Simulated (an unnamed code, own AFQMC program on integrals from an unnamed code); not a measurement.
**GaB₂H (singlet): quantum Monte Carlo beside coupled cluster at scale of all distances = 0.885, cc-pVDZ**

Aim: compute GaB₂H (singlet) with auxiliary-field quantum Monte Carlo on the same integrals as coupled cluster, and set the energies side by side.

Computed with the unnamed code, Gaussian basis, and an in-house AFQMC program on its integrals; all values are calculated. Level: cc-pVDZ, frozen cores.

Plan: PBE (unrestricted); r2SCAN (unrestricted); PBE0 (unrestricted); B3LYP (unrestricted); wB97M-V (unrestricted); B2PLYP (unrestricted); CCSD(T) on RHF; CCSDT(Q) on RHF; Phaseless AFQMC, CISD trial on RHF; UHF; CCSD(T) on UHF; CCSDT(Q) on UHF.

15 further runs of the same task are left out: 4 that didn't finish, 11 set aside as unsound or not needed. Runs told in other sessions of the task aren't counted.

## 1. What is computed

The geometry derives from a PBE0/def2-TZVP stationary point (not a proven minimum). All distances are scaled together. No spin-orbit coupling is included. The filled d shell of Ga may be among the frozen orbitals whatever the setting's name suggests.

4 atoms, charge 0, spin multiplicity 1.

Atoms are counted from 1 here; the program's logs count them from 0.

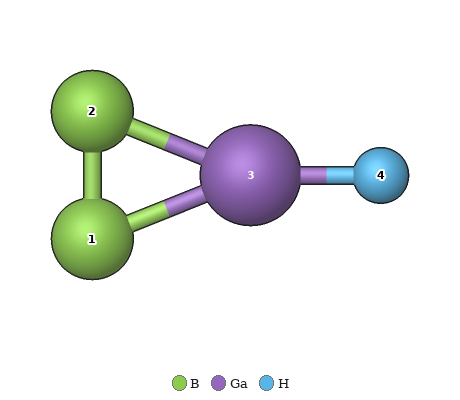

The structure; boron green, gallium purple, hydrogen blue; atoms are numbered from 1 in the order of the file.

## 2. PBE (unrestricted)

File in.yaml:

```yaml
crystal:
  periodic: [false, false, false]
  atoms:
    - {symbol: B, position_ang: [0.000000, -0.671915, 1.290991]}
    - {symbol: B, position_ang: [0.000000, 0.671915, 1.290991]}
    - {symbol: Ga, position_ang: [0.000000, 0.000000, -0.375111]}
    - {symbol: H, position_ang: [0.000000, 0.000000, -1.746058]}
basis:
  gaussian: {orbitals: cc-pVDZ}
magnetization: {spin_polarized: true, initial_magnetization: 0}
hamiltonian: {xc: {name: PBE}}
output: {orbitals: {seedname: orbitals}}
```

Command:

```sh
dft run in.yaml --threads 1 --pin off --events-out ev --progress --plain --max-ram 1382MiB
```

The program printed:

```text
Functional definition: PBE
  name "PBE"
  cite "Perdew, Burke & Ernzerhof, Phys. Rev. Lett. 77, 3865 (1996) doi:10.1103/PhysRevLett.77.3865"
  parent pbe
  parameter kappa = 0.804
  parameter beta = 0.06672455060314922
  exchange = pbe_x(kappa = kappa, mu = beta*pi^2/3)
  correlation = pbe_c(beta = beta)
744 factors; their error is unknown
mean field evaluation 1: about -53721.4804 eV, gradient 3.0e1 eV
mean field evaluation 2: about -53699.7321 eV, gradient 5.7e1 eV
mean field evaluation 4: about -53728.0621 eV, gradient 6.4e0 eV
mean field evaluation 8: about -53728.4569 eV, gradient 1.7e-1 eV
mean field evaluation 16: about -53728.4276 eV, gradient 1.5e-5 eV
mean field evaluation 32: about -53728.4276 eV, gradient 1.7e-5 eV
mean field evaluation 64: about -53728.4003 eV, gradient 4.3e-1 eV
mean field -53728.42761397 eV, -1974.4832963773 hartree, gradient 7.5e-6 eV, S^2 0.004212; 8 other end points of the search recorded, 0 dependent functions left out
reference -53728.42764608 eV, -1974.4832975573 hartree; 21, 21 occupied and 39, 39 virtual orbitals, 744 factors
Total energy: -53728.42764608 eV, -1974.4832975573 hartree
```

It took 3.9 s on 1 thread of AMD EPYC 9R45 (Zen 5), shared host.

From the report: ⟨S²⟩ of the determinant 0.004 (pure singlet: 0.00).

## 3. r2SCAN (unrestricted)

in.yaml: that of step 2 with these lines changed.

```diff
@@ -10,3 +10,2 @@
 magnetization: {spin_polarized: true, initial_magnetization: 0}
-hamiltonian: {xc: {name: PBE}}
-output: {orbitals: {seedname: orbitals}}
+hamiltonian: {xc: {name: r2SCAN}}
```

The command is unchanged.

The program printed:

```text
Functional definition: r2SCAN
  name "r2SCAN"
  cite "Furness, Kaplan, Ning, Perdew & Sun, J. Phys. Chem. Lett. 11, 8208 (2020) doi:10.1021/acs.jpclett.0c02405"
  cite "Furness, Kaplan, Ning, Perdew & Sun, J. Phys. Chem. Lett. 11, 9248 (2020) doi:10.1021/acs.jpclett.0c03077"
  parent r2scan
  parameter k0 = 0.174
  parameter k1 = 0.065
  parameter a1 = 4.9479
  exchange = r2scan_x(k0 = k0, k1 = k1, a1 = a1)
  correlation = r2scan_c
744 factors; their error is unknown
mean field evaluation 1: about -53731.9457 eV, gradient 2.7e1 eV
mean field evaluation 2: about -53720.7041 eV, gradient 4.5e1 eV
mean field evaluation 4: about -53737.2476 eV, gradient 3.6e0 eV
mean field evaluation 8: about -53737.3293 eV, gradient 1.8e-2 eV
mean field evaluation 16: about -53737.3797 eV, gradient 5.2e-1 eV
mean field evaluation 32: about -53737.3290 eV, gradient 1.2e-1 eV
mean field evaluation 64: about -53737.4149 eV, gradient 3.0e-5 eV
mean field -53737.41488348 eV, -1974.8135724399 hartree, gradient 3.0e-5 eV, S^2 0.410693; 9 other end points of the search recorded, 0 dependent functions left out
reference -53737.41489579 eV, -1974.8135728921 hartree; 21, 21 occupied and 39, 39 virtual orbitals, 744 factors
Total energy: -53737.41489579 eV, -1974.8135728921 hartree
```

Run time: 7.5 s. Hardware: 1 thread of AMD EPYC 9R45 (Zen 5), shared host.

From the report: ⟨S²⟩ of the determinant 0.411 (pure singlet: 0.00).

## 4. PBE0 (unrestricted)

in.yaml: that of step 3 with these lines changed.

```diff
@@ -10,2 +10,3 @@
 magnetization: {spin_polarized: true, initial_magnetization: 0}
-hamiltonian: {xc: {name: r2SCAN}}
+hamiltonian: {xc: {name: PBE0}}
+output: {orbitals: {seedname: orbitals}}
```

The command is unchanged.

The program printed:

```text
Functional definition: PBE0
  name "PBE0"
  cite "Adamo & Barone, J. Chem. Phys. 110, 6158 (1999) doi:10.1063/1.478522"
  cite "Perdew, Burke & Ernzerhof, Phys. Rev. Lett. 77, 3865 (1996) doi:10.1103/PhysRevLett.77.3865"
  parent pbe
  parameter a = 0.25
  parameter kappa = 0.804
  parameter beta = 0.06672455060314922
  exchange = (1 - a)*pbe_x(kappa = kappa, mu = beta*pi^2/3) + a*exact_x
  correlation = pbe_c(beta = beta)
632 factors; integrals over basis functions are off by at most 7.2e-4 eV
mean field evaluation 1: about -53725.7706 eV, gradient 2.3e1 eV
mean field evaluation 2: about -53722.0838 eV, gradient 3.1e1 eV
mean field evaluation 4: about -53729.5252 eV, gradient 1.5e0 eV
mean field evaluation 8: about -53729.6066 eV, gradient 9.9e-3 eV
mean field evaluation 16: about -53729.6066 eV, gradient 7.4e-6 eV
mean field evaluation 32: about -53729.5415 eV, gradient 8.4e-2 eV
mean field -53729.64903420 eV, -1974.5281827428 hartree, gradient 2.3e-5 eV, S^2 0.304499; 6 other end points of the search recorded, 0 dependent functions left out
reference -53729.64905862 eV, -1974.5281836400 hartree; 21, 21 occupied and 39, 39 virtual orbitals, 632 factors
Total energy: -53729.64905862 eV, -1974.5281836400 hartree
```

Run time: 2.8 s. Hardware: 1 thread of AMD EPYC 9R45 (Zen 5), shared host.

From the report: ⟨S²⟩ of the determinant 0.304 (pure singlet: 0.00).

## 5. B3LYP (unrestricted)

in.yaml: that of step 4 with these lines changed.

```diff
@@ -10,3 +10,2 @@
 magnetization: {spin_polarized: true, initial_magnetization: 0}
-hamiltonian: {xc: {name: PBE0}}
-output: {orbitals: {seedname: orbitals}}
+hamiltonian: {xc: {name: B3LYP}}
```

The command is unchanged.

The program printed:

```text
Functional definition: B3LYP
  name "B3LYP"
  cite "Stephens, Devlin, Chabalowski & Frisch, J. Phys. Chem. 98, 11623 (1994) doi:10.1021/j100096a001"
  cite "Becke, Phys. Rev. A 38, 3098 (1988) doi:10.1103/PhysRevA.38.3098"
  cite "Lee, Yang & Parr, Phys. Rev. B 37, 785 (1988) doi:10.1103/PhysRevB.37.785"
  cite "Vosko, Wilk & Nusair, Can. J. Phys. 58, 1200 (1980) doi:10.1139/p80-159"
  parameter a0 = 0.2
  parameter ax = 0.72
  parameter ac = 0.81
  exchange = (1 - a0 - ax)*slater_x + ax*b88_x + a0*exact_x
  correlation = (1 - ac)*vwn_rpa_c + ac*lyp_c
632 factors; integrals over basis functions are off by at most 7.2e-4 eV
mean field evaluation 1: about -53735.3104 eV, gradient 2.5e1 eV
mean field evaluation 2: about -53728.3590 eV, gradient 3.8e1 eV
mean field evaluation 4: about -53739.8112 eV, gradient 2.1e0 eV
mean field evaluation 8: about -53739.8992 eV, gradient 5.0e-2 eV
mean field evaluation 16: about -53739.8992 eV, gradient 9.3e-5 eV
mean field evaluation 32: about -53739.9035 eV, gradient 1.1e-5 eV
mean field -53739.90350773 eV, -1974.9050276941 hartree, gradient 1.1e-5 eV, S^2 0.100702; 6 other end points of the search recorded, 0 dependent functions left out
reference -53739.90370955 eV, -1974.9050351110 hartree; 21, 21 occupied and 39, 39 virtual orbitals, 632 factors
Total energy: -53739.90370955 eV, -1974.9050351110 hartree
```

Wall time 3.2 s (1 thread of AMD EPYC 9R45 (Zen 5), shared host).

From the report: ⟨S²⟩ of the determinant 0.101 (pure singlet: 0.00).

## 6. wB97M-V (unrestricted)

in.yaml: that of step 5 with these lines changed.

```diff
@@ -10,2 +10,3 @@
 magnetization: {spin_polarized: true, initial_magnetization: 0}
-hamiltonian: {xc: {name: B3LYP}}
+hamiltonian: {xc: {name: wB97M-V}}
+output: {orbitals: {seedname: orbitals}}
```

Same command.

The program printed:

```text
Functional definition: wB97M-V
  name "wB97M-V"
  cite "Mardirossian & Head-Gordon, J. Chem. Phys. 144, 214110 (2016) doi:10.1063/1.4952647"
  cite "Becke, J. Chem. Phys. 107, 8554 (1997) doi:10.1063/1.475007"
  cite "Vydrov & Van Voorhis, J. Chem. Phys. 133, 244103 (2010) doi:10.1063/1.3521275"
  # Of w^i u^j: cxij and so on, Table III.
  parameter omega = 0.3/bohr
  parameter cx = 0.15
  parameter cx01 = 1.007
  parameter cx10 = 0.259
  parameter css00 = 0.443
  parameter css04 = -1.437
  parameter css10 = -4.535
  parameter css20 = -3.390
  parameter css43 = 4.278
  parameter cos00 = 1.000
  parameter cos10 = 1.358
  parameter cos20 = 2.924
  parameter cos21 = -8.812
  parameter cos60 = -1.390
  parameter cos61 = 9.142
  parameter b = 6.0
  parameter c = 0.01
  gx(w, u) = 1 - cx + cx01*u + cx10*w
  gss(w, u) = css00 + css04*u^4 + css10*w + css20*w^2 + css43*w^4*u^3
  gos(w, u) = cos00 + cos10*w + (cos20 + cos21*u)*w^2 + (cos60 + cos61*u)*w^6
  exchange = spin_sum(e_x_unif_sr(omega)*gx(b97_w, b97_u_x)) + cx*exact_x_sr(omega) + exact_x_lr(omega)
  correlation = spin_sum(e_c_pw_mod_same_spin*gss(b97_w, b97_u_same))
      + integral(e_c_pw_mod_opposite_spin*gos(b97_w_opposite, b97_u_opposite)) + vv10(b, c)
632 factors; integrals over basis functions are off by at most 7.2e-4 eV
193 factors; integrals over basis functions are off by at most 3.7e-6 eV
mean field evaluation 1: about -53732.9857 eV, gradient 1.6e1 eV
mean field evaluation 2: about -53733.9989 eV, gradient 1.1e1 eV
mean field evaluation 4: about -53734.8595 eV, gradient 4.0e-1 eV
mean field evaluation 8: about -53734.9027 eV, gradient 3.0e-2 eV
mean field evaluation 16: about -53734.9028 eV, gradient 2.6e-4 eV
mean field evaluation 32: about -53734.7869 eV, gradient 8.8e-1 eV
mean field -53734.90275102 eV, -1974.7212532747 hartree, gradient 1.8e-6 eV, S^2 0.000000; 3 other end points of the search recorded, 0 dependent functions left out
reference -53734.90278903 eV, -1974.7212546715 hartree; 21, 21 occupied and 39, 39 virtual orbitals, 632 factors
Total energy: -53734.90278903 eV, -1974.7212546715 hartree
```

Wall time 7 s (1 thread of AMD EPYC 9R45 (Zen 5), shared host); peak memory 0.28 GiB.

From the report: ⟨S²⟩ of the determinant 0.000 (pure singlet: 0.00).

## 7. B2PLYP (unrestricted)

in.yaml: that of step 6 with these lines changed.

```diff
@@ -10,3 +10,3 @@
 magnetization: {spin_polarized: true, initial_magnetization: 0}
-hamiltonian: {xc: {name: wB97M-V}}
-output: {orbitals: {seedname: orbitals}}
+hamiltonian: {xc: {name: B2PLYP}}
+correlation: {electrons: outside_noble_gas}
```

The command is unchanged.

The program printed:

```text
Functional definition: B2PLYP
  name "B2PLYP"
  cite "Grimme, J. Chem. Phys. 124, 034108 (2006) doi:10.1063/1.2148954"
  cite "Becke, Phys. Rev. A 38, 3098 (1988) doi:10.1103/PhysRevA.38.3098"
  cite "Lee, Yang & Parr, Phys. Rev. B 37, 785 (1988) doi:10.1103/PhysRevB.37.785"
  parameter a = 0.53
  parameter c = 0.27
  exchange = (1 - a)*b88_x + a*exact_x
  correlation = (1 - c)*lyp_c + c*(mp2_os + mp2_ss)
632 factors; integrals over basis functions are off by at most 7.2e-4 eV
mean field evaluation 1: about -53720.8226 eV, gradient 1.8e1 eV
mean field evaluation 2: about -53720.9510 eV, gradient 1.7e1 eV
mean field evaluation 4: about -53723.0948 eV, gradient 1.5e0 eV
mean field evaluation 8: about -53723.1296 eV, gradient 6.4e-2 eV
mean field evaluation 16: about -53723.1299 eV, gradient 5.2e-5 eV
mean field evaluation 32: about -53723.2540 eV, gradient 8.6e-6 eV
mean field evaluation 64: about -53723.2392 eV, gradient 4.9e-1 eV
mean field -53723.25404778 eV, -1974.2931713265 hartree, gradient 1.6e-6 eV, S^2 0.469620; 10 other end points of the search recorded, 0 dependent functions left out
16 core orbitals not correlated: weight in the atoms' cores, before any rotation towards them, 0.976 or more for the frozen orbitals, at most 0.019 for the correlated occupied ones
reference -53723.25417489 eV, -1974.2931759977 hartree; 5, 5 occupied and 39, 39 virtual orbitals, 632 factors
second order -7.17892366 eV of doubles, -0.00000000 eV of singles
Total energy: -53725.19248428 eV, -1974.3644075538 hartree
```

It took 4.6 s on 1 thread of AMD EPYC 9R45 (Zen 5), shared host.

From the report: ⟨S²⟩ of the determinant 0.470 (pure singlet: 0.00).

## 8. CCSD(T) on RHF

in.yaml: that of step 7 with these lines changed.

```diff
@@ -9,4 +9,3 @@
   gaussian: {orbitals: cc-pVDZ}
-magnetization: {spin_polarized: true, initial_magnetization: 0}
-hamiltonian: {xc: {name: B2PLYP}}
-correlation: {electrons: outside_noble_gas}
+magnetization: {spin_polarized: false}
+correlation: {method: ccsd_t, electrons: outside_noble_gas, hamiltonian_folder: ham}
```

Same command.

The program printed:

```text
Functional definition: HF
  name "HF"
  cite "Fock, Z. Phys. 61, 126 (1930) doi:10.1007/BF01340294"
  parent pbe
  exchange = exact_x
  correlation = 0
632 factors; integrals over basis functions are off by at most 7.2e-4 eV
mean field evaluation 1: about -53682.8518 eV, gradient 1.6e1 eV
mean field evaluation 2: about -53683.0079 eV, gradient 1.6e1 eV
mean field evaluation 4: about -53684.3130 eV, gradient 2.6e0 eV
mean field evaluation 8: about -53684.4185 eV, gradient 2.5e-1 eV
mean field evaluation 16: about -53684.4210 eV, gradient 1.4e-6 eV
mean field evaluation 32: about -53681.1653 eV, gradient 1.1e-1 eV
mean field evaluation 64: about -53681.1654 eV, gradient 2.9e-2 eV
mean field -53684.42097644 eV, -1972.8660822769 hartree, gradient 1.4e-6 eV, S^2 0.000000; 1 other end points of the search recorded, 0 dependent functions left out; unrestricted orbitals would lower it
determinant -53684.42097644 eV, -1972.8660822769 hartree, with singles and doubles -53691.12474838 eV, -1973.1124413514 hartree
determinant -53681.16540404 eV, -1972.7464421976 hartree, with singles and doubles -53687.06550727 eV, -1972.9632669923 hartree
16 core orbitals not correlated: weight in the atoms' cores, before any rotation towards them, 0.983 or more for the frozen orbitals, at most 0.013 for the correlated occupied ones
reference -53684.42097644 eV, -1972.8660822769 hartree; 5, 5 occupied and 39, 39 virtual orbitals, 632 factors
second order -5.99893855 eV of doubles, -0.00000000 eV of singles
cycle   1  -6.70255816 eV  change    1.2e-3 eV  update   3.5e-3
cycle   2  -6.70439764 eV  change   -1.8e-3 eV  update   2.6e-3
cycle   3  -6.70259963 eV  change    1.8e-3 eV  update   1.4e-3
cycle   4  -6.70313046 eV  change   -5.3e-4 eV  update   6.0e-4
cycle   5  -6.70411754 eV  change   -9.9e-4 eV  update   2.5e-4
cycle   6  -6.70465487 eV  change   -5.4e-4 eV  update   1.0e-4
cycle   7  -6.70466379 eV  change   -8.9e-6 eV  update   3.2e-5
cycle   8  -6.70464855 eV  change    1.5e-5 eV  update   1.2e-5
cycle   9  -6.70465286 eV  change   -4.3e-6 eV  update   4.1e-6
perturbative correction -0.52146193 eV, -0.0191633726 hartree
Total energy: -53691.64709123 eV, -1973.1316370973 hartree
```

Wall time 0.84 s (1 thread of AMD EPYC 9R45 (Zen 5), shared host).

From the report: correlation -7.2261 eV; T1 0.050; largest double amplitude 0.17.

This run also writes the integrals to the folder ham.

## 9. CCSDT(Q) on RHF

in.yaml: that of step 8 with these lines changed.

```diff
@@ -10,2 +10,2 @@
 magnetization: {spin_polarized: false}
-correlation: {method: ccsd_t, electrons: outside_noble_gas, hamiltonian_folder: ham}
+correlation: {method: ccsdt_q, electrons: outside_noble_gas}
```

The command is unchanged.

The program printed:

```text
Functional definition: HF
  name "HF"
  cite "Fock, Z. Phys. 61, 126 (1930) doi:10.1007/BF01340294"
  parent pbe
  exchange = exact_x
  correlation = 0
1150 factors; integrals over basis functions are off by at most 2.3e-7 eV
mean field evaluation 1: about -53682.8859 eV, gradient 1.6e1 eV
mean field evaluation 2: about -53683.0022 eV, gradient 1.6e1 eV
mean field evaluation 4: about -53684.3133 eV, gradient 2.6e0 eV
mean field evaluation 8: about -53684.4186 eV, gradient 2.6e-1 eV
mean field evaluation 16: about -53682.8861 eV, gradient 1.6e1 eV
mean field evaluation 32: about -53681.1655 eV, gradient 9.9e-2 eV
mean field -53684.42116724 eV, -1972.8660892886 hartree, gradient 4.5e-6 eV, S^2 0.000000; 1 other end points of the search recorded, 0 dependent functions left out; unrestricted orbitals would lower it
mean field evaluation 64: about -53685.0060 eV, gradient 2.6e-1 eV
determinant -53684.42116724 eV, -1972.8660892886 hartree, with singles and doubles -53691.12496028 eV, -1973.1124491387 hartree
determinant -53681.16562289 eV, -1972.7464502402 hartree, with singles and doubles -53687.06574911 eV, -1972.9632758797 hartree
16 core orbitals not correlated: weight in the atoms' cores, before any rotation towards them, 0.983 or more for the frozen orbitals, at most 0.013 for the correlated occupied ones
reference -53684.42116724 eV, -1972.8660892886 hartree; 5, 5 occupied and 39, 39 virtual orbitals, 1150 factors
second order -5.99896488 eV of doubles, -0.00000000 eV of singles
cycle   1  -6.19817536 eV  change   -2.0e-1 eV  update   1.4e-1
cycle   2  -6.73352784 eV  change   -5.4e-1 eV  update   8.5e-2
cycle   3  -7.28331813 eV  change   -5.5e-1 eV  update   5.0e-2
cycle   4  -7.19747331 eV  change    8.6e-2 eV  update   2.4e-2
cycle   5  -7.22155396 eV  change   -2.4e-2 eV  update   1.4e-2
cycle   6  -7.25015099 eV  change   -2.9e-2 eV  update   5.7e-3
cycle   7  -7.24511749 eV  change    5.0e-3 eV  update   3.0e-3
cycle   8  -7.24141825 eV  change    3.7e-3 eV  update   1.5e-3
cycle   9  -7.24332595 eV  change   -1.9e-3 eV  update   7.8e-4
cycle  10  -7.24326236 eV  change    6.4e-5 eV  update   3.4e-4
cycle  11  -7.24302853 eV  change    2.3e-4 eV  update   1.8e-4
cycle  12  -7.24314979 eV  change   -1.2e-4 eV  update   9.2e-5
cycle  13  -7.24317404 eV  change   -2.4e-5 eV  update   4.7e-5
cycle  14  -7.24320666 eV  change   -3.3e-5 eV  update   2.5e-5
cycle  15  -7.24321394 eV  change   -7.3e-6 eV  update   9.9e-6
cycle  16  -7.24319957 eV  change    1.4e-5 eV  update   4.9e-6
cycle  17  -7.24319661 eV  change    3.0e-6 eV  update   2.4e-6
cycle  18  -7.24319859 eV  change   -2.0e-6 eV  update   1.2e-6
cycle  19  -7.24320049 eV  change   -1.9e-6 eV  update   6.3e-7
cycle  20  -7.24320149 eV  change   -1.0e-6 eV  update   2.6e-7
perturbative correction -0.05280752 eV, -0.0019406406 hartree
Total energy: -53691.71717625 eV, -1973.1342126742 hartree
```

Run time: 6 s. Hardware: 1 thread of AMD EPYC 9R45 (Zen 5), shared host; peak memory 0.31 GiB.

From the report: correlation -7.2960 eV; T1 0.055; largest double amplitude 0.22.

## 10. Phaseless AFQMC, CISD trial on RHF

It reads the integrals that the CCSD(T) run on this determinant wrote.

Command:

```sh
afqmc ham --method phaseless --trial cisd --walkers 60 --populations 1 --least-time 40 --time-step 0.005 --steps-per-block 50 --equilibration-blocks 28 --max-blocks 300 --target-error 0.00038 --factor-cut 1e-05 --seed 3838 --release-times 0.24,0.51,0.99,1.62,2.4 --release-step 0.03 --release-every 4 --taylor-order 6
```

The program printed:

```text
orbitals 44  electrons 5 5  factors 384 of 632
reference energy -1972.86608228 Eh
CCSD correlation -0.24639156 Eh in 13 cycles, weight of the determinant in the CISD state 0.7960
energy of the start -1973.112474 Eh
 block  time / (1/Eh)  mean weight  energy / Eh
     1     0.250  1.0011  -1973.108544
     2     0.500  1.0000  -1973.110428
     3     0.750  1.0000  -1973.111493
     4     1.000  1.0008  -1973.117403
     5     1.250  1.0017  -1973.118144
     6     1.500  1.0005  -1973.124751
     7     1.750  1.0013  -1973.120547
     8     2.000  0.9988  -1973.118608
     9     2.250  0.9997  -1973.117604
    10     2.500  1.0001  -1973.121203
    17     4.250  1.0007  -1973.126838
    25     6.250  0.9998  -1973.129010
    33     8.250  1.0008  -1973.150816
    41    10.250  1.0000  -1973.126799
    49    12.250  1.0015  -1973.129886
    57    14.250  1.0024  -1973.134945
    65    16.250  0.9984  -1973.128426
    73    18.250  1.0001  -1973.126724
    81    20.250  0.9986  -1973.137710
    89    22.250  0.9992  -1973.119521
    97    24.250  1.0017  -1973.129073
   105    26.250  0.9999  -1973.132013
   113    28.250  1.0009  -1973.135465
   121    30.250  0.9995  -1973.124896
   129    32.250  1.0003  -1973.132732
   137    34.250  0.9985  -1973.132569
   145    36.250  1.0003  -1973.136422
   153    38.250  0.9992  -1973.146512
   161    40.250  1.0017  -1973.127404
   169    42.250  1.0019  -1973.131885
   177    44.250  1.0004  -1973.144748
   185    46.250  1.0002  -1973.195852
   193    48.250  0.9996  -1973.145412
   201    50.250  0.9983  -1973.134197
   209    52.250  1.0010  -1973.129879
   217    54.250  0.9995  -1973.147403
   225    56.250  1.0013  -1973.131089
   233    58.250  0.9997  -1973.135085
   241    60.250  1.0012  -1973.114899
   249    62.250  0.9994  -1973.123448
   257    64.250  1.0013  -1973.129735
   265    66.250  0.9983  -1973.123071
   273    68.250  0.9995  -1973.131736
   281    70.250  1.0000  -1973.140286
   289    72.250  0.9997  -1973.139065
   297    74.250  1.0003  -1973.129020
   305    76.250  0.9997  -1973.121607
   313    78.250  0.9997  -1973.131290
   321    80.250  0.9986  -1973.124007
blocks merged  error / Eh  count
     1  0.000550  300
     2  0.000653  150
     4  0.000762  75
     8  0.000889  37
    16  0.001081  18
    32  0.001418  9
released: time / (1/Eh)  energy / Eh  error  mean overlap
  0.24  -1973.130424  0.001368  1.0030
  0.51  -1973.131641  0.001061  1.0082
  0.99  -1973.132262  0.001091  1.0270
  1.62  -1973.133332  0.000989  1.0208
  2.40  -1973.132892  0.001526  1.0113
energy -1973.131701 +/- 0.001081 Eh
```

Hardware: 1 thread of AMD EPYC 9R45 (Zen 5), shared host.

Energy -53691.6488 ± 0.0294 eV. Caveats: constraint bias not in the error; error above the target. The error still grows with block length (0.0242 to 0.0386 eV), so the bar may be too small.

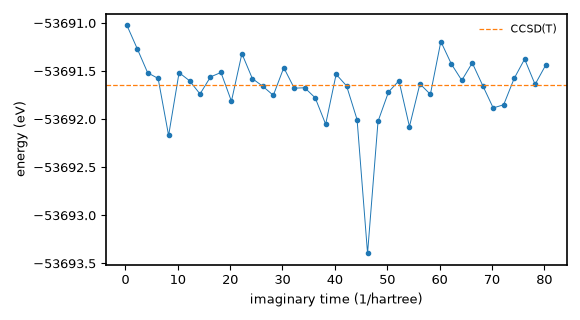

Block energies along the walk.

(Part 1 of 2 ends here.)
